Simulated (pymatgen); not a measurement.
# Sr₉Mg₃₈ with part of its Mg replaced by Ca

Sr₉Mg₃₈ in the hexagonal space group P6₃/mmc, with a = 10.500 Å and c = 28.251 Å. Kinematic patterns for neutrons of 1.5402 Å, with 40 % of the Mg atoms replaced at random by Ca. Each pattern is scaled to its strongest line.

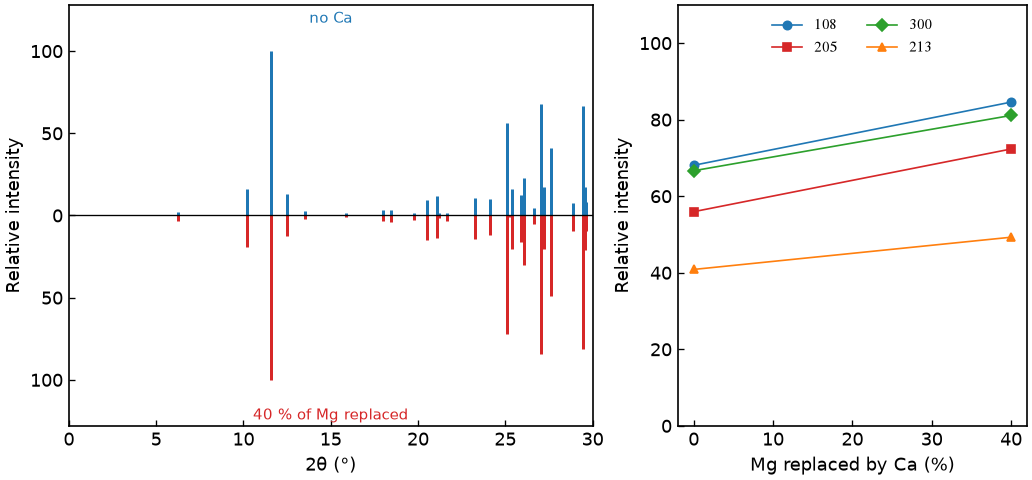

(108) at 27.06° changes most, from 68 % of the strongest line to 85 %. For neutrons Mg has a scattering length of 5.4 fm and Ca one of 4.7 fm, so the site's average goes to 5.1 fm. The cell was kept fixed, so the lines stay where they are; in a real solid solution the lattice constants would change too and shift them.

Unless a measurement is named, the values are calculated.

Run times and hardware (pymatgen, neutron powder pattern, Sr9Mg38): 2 runs, 2.7 to 2.8 s each, on 1 thread of Arm Neoverse N1, shared host.
